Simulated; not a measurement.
# WSi2 with a W vacancy: unfolded bands, part 2 of 3

How much of the parent's band structure survives the defect in WSi2 with a W vacancy? Spin–orbit coupling is left out of the bands throughout.

DFT, r2SCAN, plane-wave PAW, default files, scalar-relativistic.

So far. Step 2 (The host crystal): The run ends at a pressure of -1.18 GPa, with forces up to 0.071 eV/Å.

## 4. Unfolding onto the small cell

The supercell folds the bands of 8 small cells together. Projecting each state on the small cell's wave vectors undoes that and gives the initial-state part of what angle-resolved photoemission maps, without matrix elements.

File input.yaml:

```yaml
crystal:
  lattice:
    - [6.4276, 0.0, 0.0]
    - [0.0, 6.4276, 0.0]
    - [0.0, 0.0, 7.8299]
  atoms:
    - { symbol: W, position: [-0.0003681739, -0.0003681739, 0.0] }
    - { symbol: W, position: [0.5003681739, -0.0003681739, 0.0] }
    - { symbol: W, position: [-0.0003681739, 0.5003681739, 0.0] }
    - { symbol: W, position: [0.25, 0.25, 0.5] }
    - { symbol: W, position: [0.5003681739, 0.5003681739, 0.0] }
    - { symbol: W, position: [0.75, 0.25, 0.5] }
    - { symbol: W, position: [0.25, 0.75, 0.5] }
    - { symbol: Si, position: [-0.0041808534, -0.0041808534, 0.6619049539] }
    - { symbol: Si, position: [0.5041808534, -0.0041808534, 0.6619049539] }
    - { symbol: Si, position: [-0.0041808534, 0.5041808534, 0.6619049539] }
    - { symbol: Si, position: [0.25, 0.25, 0.1678895228] }
    - { symbol: Si, position: [0.5041808534, 0.5041808534, 0.6619049539] }
    - { symbol: Si, position: [0.75, 0.25, 0.166978592] }
    - { symbol: Si, position: [0.25, 0.75, 0.166978592] }
    - { symbol: Si, position: [0.75, 0.75, 0.1635040188] }
    - { symbol: Si, position: [-0.0041808534, -0.0041808534, 0.3380950461] }
    - { symbol: Si, position: [0.5041808534, -0.0041808534, 0.3380950461] }
    - { symbol: Si, position: [-0.0041808534, 0.5041808534, 0.3380950461] }
    - { symbol: Si, position: [0.25, 0.25, 0.8321104772] }
    - { symbol: Si, position: [0.5041808534, 0.5041808534, 0.3380950461] }
    - { symbol: Si, position: [0.75, 0.25, 0.833021408] }
    - { symbol: Si, position: [0.25, 0.75, 0.833021408] }
    - { symbol: Si, position: [0.75, 0.75, 0.8364959812] }
kpoints:
  mp_grid: { grid: [6, 6, 4] }
scf:
  occupations: { method: fermi_dirac, width: 0.05 }
  n_extra_bands: 24
hamiltonian:
  xc: r2scan
  pseudopotentials: { kind: paw }
output:
  forces: true
  stress: true
  dos:
    projected:
      site_lists:
        W1: [0, 1, 2, 4]
        W4: [3]
        W6: [5, 6]
        Si8: [7, 8, 9, 11, 15, 16, 17, 19]
        Si11: [10, 18]
        Si13: [12, 13, 20, 21]
        Si15: [14, 22]
    de: 0.05
    e_range: [-30, 12]
    method: { smearing: { sigma: 0.1, scheme: gaussian } }
  eigenstates:
    kpoints:
      - [0.0, 0.0, 0.0]
      - [0.08333333, 0.08333333, 0.0]
      - [0.16666667, 0.16666667, 0.0]
      - [0.25, 0.25, 0.0]
      - [0.33333333, 0.33333333, 0.0]
      - [0.41666667, 0.41666667, 0.0]
      # [... 32 more points ...]
      - [-0.30706, 0.0, 0.0]
      - [-0.168472, 0.0, 0.0]
    e_range: [-9.0, 4.0]
    unfold: { supercell_matrix: [[0, 2, 2], [2, 0, 2], [1, 1, 0]] }
  write_density: true
  write_potential: true
  elf: true
  volumetric_format: npy
```

Command:

```bash
$ dft run input.yaml --threads 4 --pin off --max-ram 10240MiB --backend cpu --events-out ev --progress --plain --runs-dir out
```

Numbers of over 12 decimals in the logs are rounded to 6 here.

The program printed:

```text
[...]
Crystal: 23 atoms, lattice volume = 323.485 Å³
Basis set: ecut = 500 eV, 8249 PW (Γ), exchange–correlation on 192×192×240 points (64 copies of the dense FFT grid, shifted against one another)
Bands: 105, of which v1, the nominal top of the filled ones, is band 81 counted from 1 (80 counted from 0)
Symmetry: 16 space group operations
[...]
k-points: 30 of 144
[...]
SCF iter   1: F=—  HF=-83009.502564 eV  |F-HF|=—  |Δ(HF+E_count)|=         —  Δρ=9.76e-3  dr2=6.70e-1  dr2_τ=5.88e-1  ethr=1.77e-3  ⟨swp⟩=7.1  Hψ=13835  notcnv=0  defer=168
[...]
SCF iter   9: F=-83009.814828 eV  HF=-83009.814828 eV  |F-HF|=3.89e-8  |Δ(HF+E_count)|=   3.61e-9  Δρ=2.74e-6  dr2=7.05e-8  dr2_τ=7.03e-9  ethr=6.17e-11  ⟨swp⟩=23.5  Hψ=26672  notcnv=0
the search or the solves at the SCF's close seem to have found levels that the self-consistency loop had missed (the run counts 1). By its estimate they hold under 1e-12 electrons; where the run keeps them, the occupations were computed again with them
SCF 1 converged in 9 iterations: F = -83009.814828 eV  dr2 = 7.05e-8
[...]
NSCF: frozen V_eff on 40 k-points
SCF converged after 9 iterations
Free energy (F): -83009.814828 eV
[...]
Internal energy: -83009.785406 eV  (E = F + TS)
E sigma→0 (E₀):  -83009.800117 eV
Entropy (-TS):   -0.029422 eV (-1.279 meV/atom)
Fermi energy:    15.176245 eV
[...]
--- Forces (eV/Å), atoms counted from 1 ---
  atom   1  W     -0.03784352    -0.03784352     0.00000000
  atom   2  W      0.03784352    -0.03784352     0.00000000
  atom   3  W     -0.03784352     0.03784352     0.00000000
  atom   4  W      0.00000000     0.00000000     0.00000000
  atom   5  W      0.03784352     0.03784352     0.00000000
  atom   6  W      0.00000000     0.00000000     0.00000000
  atom   7  W      0.00000000    -0.00000000     0.00000000
  atom   8  Si     0.00693753     0.00693753    -0.00543520
  atom   9  Si    -0.00693753     0.00693753    -0.00543520
  atom  10  Si     0.00693753    -0.00693753    -0.00543520
  atom  11  Si     0.00000000     0.00000000     0.00584496
  atom  12  Si    -0.00693753    -0.00693753    -0.00543520
  atom  13  Si     0.00000000     0.00000000    -0.01875610
  atom  14  Si     0.00000000     0.00000000    -0.01875610
  atom  15  Si    -0.00000000     0.00000000    -0.03195916
  atom  16  Si     0.00693753     0.00693753     0.00543520
  atom  17  Si    -0.00693753     0.00693753     0.00543520
  atom  18  Si     0.00693753    -0.00693753     0.00543520
  atom  19  Si     0.00000000     0.00000000    -0.00584496
  atom  20  Si    -0.00693753    -0.00693753     0.00543520
  atom  21  Si     0.00000000     0.00000000     0.01875610
  atom  22  Si    -0.00000000     0.00000000     0.01875610
  atom  23  Si     0.00000000     0.00000000     0.03195916
  max |Σ_I F_I| component: 1.39e-17 eV/Å
--- Stress (GPa, compression-positive) ---
       -3.198378       0.000000       0.000000
        0.000000      -3.198378       0.000000
        0.000000       0.000000      -1.639819
  P = ⅓ Tr σ = -2.6789 GPa (-26.789 kbar)
--- Band table (eV; the first three rows and the last of 30) ---
  k-point 0: bands = [... 77 lower, 14.6914, 14.6925, 14.7196, 14.8806, 14.8806, 16.1073, 17.5627, 17.5627, ... 20 higher]
  k-point 1: bands = [... 77 lower, 14.5270, 14.8192, 14.9526, 15.7288, 15.7288, 16.1074, 17.0571, 17.1353, ... 20 higher]
  k-point 2: bands = [... 77 lower, 14.5051, 14.9563, 15.1324, 15.9552, 16.1072, 16.4622, 16.4622, 16.5149, ... 20 higher]
  k-point 29: bands = [... 77 lower, 13.0116, 13.0431, 14.3631, 14.8589, 14.8589, 15.3075, 15.3601, 17.3960, ... 20 higher]
```

Run time: 58 s. Hardware: 4 threads of AMD EPYC 7B13 (Zen 3), shared host; peak memory 2.5 GiB; 3.8 min of CPU time.

This step gave:

```
pressure                                       : -2.679 GPa
zero of energy                                 : Fermi level
share of occupied states in no projected shell : 0.018 of the occupied states in the window
DOS at the Fermi level                         : 3.531 states/eV/cell
```

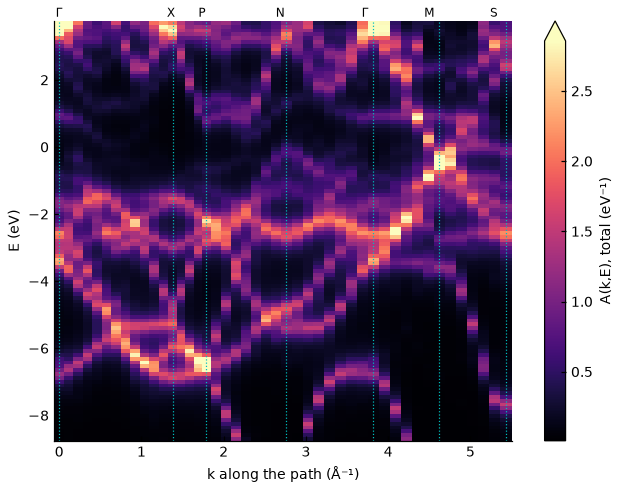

A(k,E), total over k along the path and E. Zero: Fermi level.

Peaks of A(k,E) at the labelled points: for each region the eleven nearest the zero at most, each over 6 % of that point's highest, less those above the energy where the solved bands run out; weight and spread sum the levels within three half widths or 0.3 eV, so near peaks share levels. Peaks of the spectral function, the first 40 of 46 rows:

| point | weight on | E (eV) | A (1/eV) | weight near the peak | rms spread of levels (eV) |
| --- | --- | --- | --- | --- | --- |
| Γ | total | -6.78 | 1.242 | 0.984 | 0.193 |
| Γ | total | -3.4 | 2.442 | 1.856 | 0.174 |
| Γ | total | -2.6 | 2.167 | 1.511 | 0.168 |
| Γ | total | -1.64 | 1.091 | 0.781 | 0.156 |
| Γ | total | -0.88 | 0.454 | 0.212 | 0.091 |
| Γ | total | 0.94 | 0.871 | 0.507 | 0 |
| Γ | total | 2.42 | 0.44 | 0.147 | 0.046 |
| Γ | total | 3.64 | 5.508 | 4.131 | 0.131 |
| X | total | -6.84 | 1.709 | 1.004 | 0.045 |
| X | total | -5.96 | 1.825 | 0.995 | 0.034 |
| X | total | -5.28 | 1.941 | 1.481 | 0.198 |
| X | total | -4.86 | 1.417 | 1.93 | 0.289 |
| X | total | -2.98 | 1.331 | 0.824 | 0.096 |
| X | total | -1.56 | 1.733 | 1.16 | 0.122 |
| X | total | 2.4 | 0.502 | 0.239 | 0.104 |
| X | total | 3.48 | 2.822 | 2.56 | 0.191 |
| P | total | -6.5 | 3.551 | 2.877 | 0.113 |
| P | total | -2.8 | 1.826 | 2.576 | 0.289 |
| P | total | -2.22 | 2.712 | 2.214 | 0.244 |
| P | total | -1.26 | 0.495 | 0.391 | 0.307 |
| P | total | -0.68 | 0.392 | 0.36 | 0.278 |
| P | total | 0.78 | 0.89 | 0.849 | 0.273 |
| P | total | 1.32 | 0.696 | 0.849 | 0.273 |
| P | total | 3.46 | 1.514 | 1.258 | 0.191 |
| N | total | -5.42 | 1.336 | 1.184 | 0.254 |
| N | total | -4.82 | 1.826 | 1.467 | 0.223 |
| N | total | -2.64 | 1.766 | 1.454 | 0.146 |
| N | total | -1.18 | 0.67 | 0.608 | 0.268 |
| N | total | -0.16 | 0.701 | 0.56 | 0.22 |
| N | total | 1.3 | 0.45 | 0.25 | 0.067 |
| N | total | 3.32 | 2.139 | 1.907 | 0.206 |
| M | total | -3.6 | 1.168 | 0.739 | 0.089 |
| M | total | -2.74 | 0.879 | 0.55 | 0.204 |
| M | total | -1.58 | 0.777 | 0.851 | 0.31 |
| M | total | -0.44 | 4.46 | 3.38 | 0.13 |
| M | total | 0.92 | 0.926 | 0.492 | 0 |
| M | total | 2.38 | 0.616 | 0.352 | 0.02 |
| S | total | -7.68 | 1.514 | 0.955 | 0.055 |
| S | total | -2.58 | 2.179 | 1.826 | 0.206 |
| S | total | -1.78 | 1.077 | 0.791 | 0.264 |

The DOS has structure finer than the step of the table below, so its rows give means over 1 eV, whole bins alone (the curve runs from -16.1 to 3.62 eV). Peaks (eV: height): total -6.1: 10.3, -2.3: 31.0, 1.5: 9.14, 2.8: 16.5; Si 3p -9.3: 2.64, -6.1: 6.89, -2.3: 12.7, 3.3: 4.79; W 5d -2.3: 15.8, 2.8: 7.61; Si 3s -10.4: 2.96, -10.0: 3.37, -9.3: 4.10, 2.8: 2.49; W 6s -13.7: 0.561, -13.2: 0.614, -12.4: 0.615, -4.0: 0.638.

* holds the states left over by the projection beside any projected weight of its own. DOS against E, zero at the Fermi level; means over each step; values in states/eV/cell:

| E (eV) | total | Si 3p | W 5d | Si 3s | W 6s | W 6p* |
| --- | --- | --- | --- | --- | --- | --- |
| -15 | 0.00126 | 0 | 0 | 7.3e-4 | 5.1e-4 | 0 |
| -14 | 0.997 | 0.117 | 0.00413 | 0.547 | 0.323 | 0.00347 |
| -13 | 2.24 | 0.538 | 0.0334 | 1.17 | 0.479 | 0.0201 |
| -12 | 3.42 | 1.08 | 0.133 | 1.74 | 0.408 | 0.0527 |
| -11 | 4.02 | 1.41 | 0.329 | 1.92 | 0.285 | 0.0719 |
| -10 | 6.09 | 1.94 | 0.961 | 2.82 | 0.267 | 0.102 |
| -9 | 6.63 | 2.14 | 1.30 | 2.90 | 0.169 | 0.112 |
| -8 | 4.58 | 1.72 | 1.09 | 1.60 | 0.114 | 0.0595 |
| -7 | 5.54 | 2.83 | 1.34 | 1.01 | 0.294 | 0.0639 |
| -6 | 8.65 | 5.61 | 2.05 | 0.521 | 0.338 | 0.134 |
| -5 | 6.14 | 3.25 | 1.66 | 0.864 | 0.243 | 0.127 |
| -4 | 10.2 | 4.04 | 4.08 | 1.29 | 0.476 | 0.276 |
| -3 | 15.6 | 5.85 | 7.79 | 1.19 | 0.280 | 0.475 |
| -2 | 21.0 | 8.64 | 10.6 | 0.893 | 0.105 | 0.779 |
| -1 | 8.30 | 2.51 | 5.08 | 0.351 | 0.0483 | 0.318 |
| 0 | 4.60 | 1.33 | 2.53 | 0.497 | 0.0378 | 0.207 |
| 1 | 5.43 | 1.98 | 2.33 | 0.762 | 0.0827 | 0.274 |
| 2 | 9.35 | 2.94 | 4.05 | 1.41 | 0.295 | 0.658 |
| 3 | 15.4 | 4.16 | 6.82 | 2.17 | 0.846 | 1.38 |

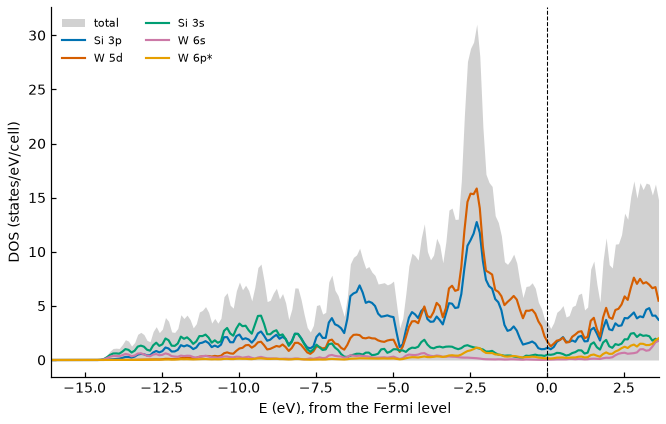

DOS, plotted against E.

This run's widths, added to any smearing of the DOS itself: Gaussian 0.6 eV, Lorentzian 0.1 eV plus 0.03 an eV of depth. The intensity by binding energy, zero at the Fermi level; values in % of the maximum within 13 eV:

| binding energy (eV) | 21.2 eV | 100 eV | 400 eV | 1486.7 eV | 9251.7 eV |
| --- | --- | --- | --- | --- | --- |
| 0 | 14.3 | 12.3 | 12.7 | 14.5 | 14.7 |
| 2 | 82.7 | 84.0 | 83.9 | 82.6 | 82.3 |
| 4 | 33.8 | 41.7 | 45.9 | 37.4 | 39.9 |
| 6 | 17.7 | 33.6 | 35.3 | 20.1 | 20.9 |
| 8 | 10.6 | 21.8 | 28.4 | 15.8 | 17.0 |
| 10 | 8.78 | 25.2 | 36.0 | 17.3 | 19.7 |
| 12 | - | 13.3 | 20.3 | 7.91 | 10.7 |
| 14 | - | 3.85 | 6.57 | 2.68 | 4.62 |
| 16 | - | 0.429 | 0.635 | 0.294 | 0.398 |

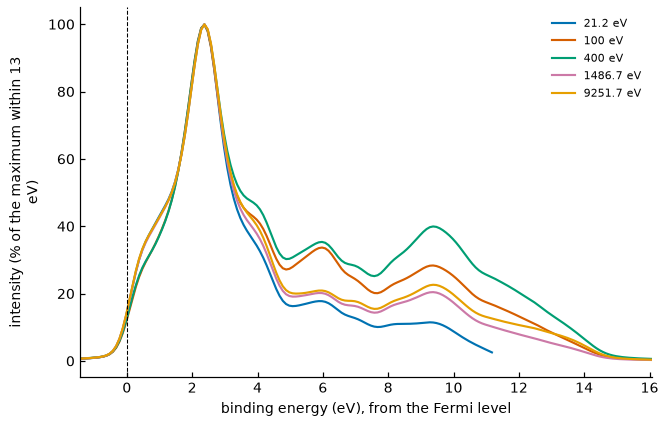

Intensity against binding energy.

Maxima picked by a test of local sharpness, so broad peaks and shoulders can be missing; peaks within 0.45 eV of a curve's cut are left out. Valence peaks, by row:

| photon energy (eV) | binding energy (eV) | height (% of the maximum within 13 eV) | main shell | its share (%) |
| --- | --- | --- | --- | --- |
| 21.2 | 5.9 | 17.79 | W 5d | 90.54 |
| 21.2 | 2.35 | 100 | W 5d | 96.6 |
| 100 | 9.35 | 28.37 | Si 3s | 50.31 |
| 100 | 5.95 | 33.68 | Si 3p | 61.98 |
| 100 | 2.35 | 100 | W 5d | 56.43 |
| 400 | 9.4 | 39.96 | Si 3s | 65.82 |
| 400 | 5.95 | 35.36 | Si 3p | 56.3 |
| 400 | 2.35 | 100 | W 5d | 53.11 |
| 1487 | 9.35 | 20.45 | Si 3s | 48.26 |
| 1487 | 5.9 | 20.2 | W 5d | 75.7 |
| 1487 | 2.35 | 100 | W 5d | 91.68 |
| 9252 | 9.4 | 22.63 | Si 3s | 49.88 |
| 9252 | 5.95 | 20.93 | W 5d | 73.33 |
| 9252 | 2.4 | 100 | W 5d | 92.05 |

The intensity has structure finer than the step of the table below, so its rows give means over 1 eV, whole bins alone (the curve runs from -16.1 to 1.43 eV). Peaks (eV: height): W L-beta5 -2.5: 100.0; Si K-beta -6.0: 57.9, -2.4: 99.7; Si K-beta, E along x -6.0: 57.4, -2.3: 101; Si K-beta, E along y -6.0: 57.4, -2.3: 101; Si K-beta, E along z -5.9: 59.1, -2.4: 98.0.

Shapes are the site's partial DOS without matrix elements, which overweights lines from ligand s bands. Table of intensity by emission energy less the core level's binding energy, zero at the Fermi level; means over each step; values in % of the unpolarised maximum:

| emission energy less the core level's binding energy (eV) | W L-beta5 | Si K-beta | Si K-beta, E along x | Si K-beta, E along y | Si K-beta, E along z | Si L2,3 |
| --- | --- | --- | --- | --- | --- | --- |
| -15 | 7.95 | 1.34 | 1.32 | 1.32 | 1.37 | 3.18 |
| -14 | 9.92 | 3.19 | 3.19 | 3.19 | 3.18 | 17.9 |
| -13 | 12.7 | 7.42 | 7.49 | 7.49 | 7.28 | 36.8 |
| -12 | 16.4 | 12.7 | 13.0 | 13.0 | 12.0 | 53.0 |
| -11 | 21.2 | 17.4 | 18.1 | 18.1 | 16.0 | 63.5 |
| -10 | 26.9 | 22.2 | 20.6 | 20.6 | 25.5 | 86.4 |
| -9 | 33.1 | 24.6 | 20.0 | 20.0 | 34.0 | 86.0 |
| -8 | 39.9 | 25.2 | 21.2 | 21.2 | 33.1 | 54.0 |
| -7 | 47.9 | 36.9 | 33.5 | 33.5 | 43.7 | 33.3 |
| -6 | 58.1 | 55.0 | 54.0 | 54.0 | 57.0 | 20.0 |
| -5 | 70.9 | 45.1 | 44.6 | 44.6 | 46.2 | 28.4 |
| -4 | 85.7 | 48.5 | 50.9 | 50.9 | 43.6 | 40.8 |
| -3 | 97.3 | 70.1 | 70.5 | 70.5 | 69.3 | 38.6 |
| -2 | 97.7 | 84.2 | 86.8 | 86.8 | 79.1 | 29.3 |
| -1 | 84.7 | 36.4 | 37.7 | 37.7 | 33.8 | 12.5 |
| 0 | 64.8 | 12.2 | 11.5 | 11.5 | 12.8 | 7.45 |

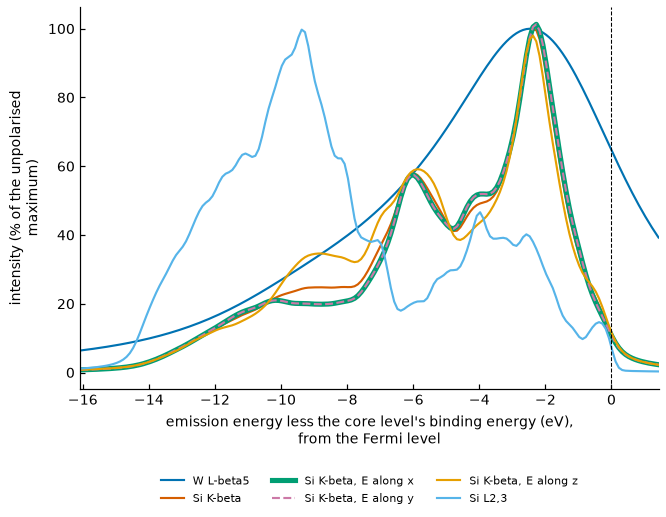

Intensity against emission energy less the core level's binding energy.

Sums over each group's atoms; left-over states aren't shared out by site. Site centres, by row:

| group | element | shell | occupied states | centre of occupied part (eV) | centre up to the window's top (eV) |
| --- | --- | --- | --- | --- | --- |
| W1 | W | 6s | 2.192 | -8.409 | -4.915 |
| W1 | W | 5d | 21.67 | -3.534 | -1.763 |
| W4 | W | 6s | 0.5415 | -8.365 | -5.19 |
| W4 | W | 5d | 5.446 | -3.379 | -1.732 |
| W6 | W | 6s | 1.111 | -8.351 | -5.179 |
| W6 | W | 5d | 11 | -3.385 | -1.903 |
| Si8 | Si | 3s | 9.541 | -8.265 | -6.018 |
| Si8 | Si | 3p | 21.05 | -4.979 | -3.449 |
| Si11 | Si | 3s | 2.32 | -8.529 | -5.812 |
| Si11 | Si | 3p | 5.335 | -5.09 | -3.808 |
| Si13 | Si | 3s | 4.706 | -8.358 | -6.247 |
| Si13 | Si | 3p | 10.5 | -5.229 | -3.741 |
| Si15 | Si | 3s | 2.468 | -7.954 | -6.136 |
| Si15 | Si | 3p | 5.406 | -4.934 | -3.577 |

Window up to 3.6 eV. Shell moments, by row:

| element | shell | occupied states an atom | centre of occupied part (eV) | rms width of occupied part (eV) | centre up to the window's top (eV) | rms width up to the window's top (eV) |
| --- | --- | --- | --- | --- | --- | --- |
| Si | 3s | 1.19 | -8.28 | 3.473 | -6.062 | 5.323 |
| Si | 3p | 2.643 | -5.049 | 3.15 | -3.581 | 4.084 |
| W | 6s | 0.5492 | -8.386 | 3.896 | -5.027 | 6.118 |
| W | 6p* | 0.3868 | -3.904 | 3.067 | -0.5698 | 3.953 |
| W | 5d | 5.446 | -3.469 | 2.519 | -1.797 | 3.426 |

The broadened DOS, unweighted empty DOS by E, zero at the Fermi level; read off at these points:

| E (eV) | broadened DOS, unweighted empty DOS (states/eV/cell) |
| --- | --- |
| -0.93 | 6.6e-4 |
| -0.62 | 0.0277 |
| -0.33 | 0.360 |
| -0.03 | 1.66 |
| 0.28 | 3.43 |
| 0.57 | 4.43 |
| 0.88 | 5.05 |
| 1.27 | 6.26 |
| 1.57 | 7.47 |
| 1.88 | 8.76 |
| 2.17 | 10.3 |
| 2.48 | 12.4 |
| 2.77 | 14.6 |
| 3.08 | 15.6 |

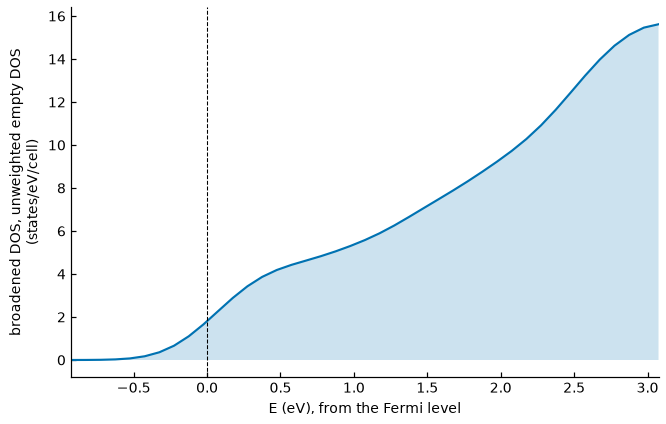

Broadened DOS, unweighted empty DOS against E.

(Part 2 of 3 ends here.)

[Logs are printed without paths, hosts, clocks, repeated set-up lines and the standing remarks that a program may print on its own settings, such as how far it seeks lower states.]

[Hosts, paths, dates, database ids (printed as entryN), source tags and the programs' standing remarks are cut or masked in the printed files.]

[Maps of the electrostatic potential energy from the program leave out the sawtooth potential of an applied field or a dipole correction, so their vacuum need not be flat; work functions include it.]
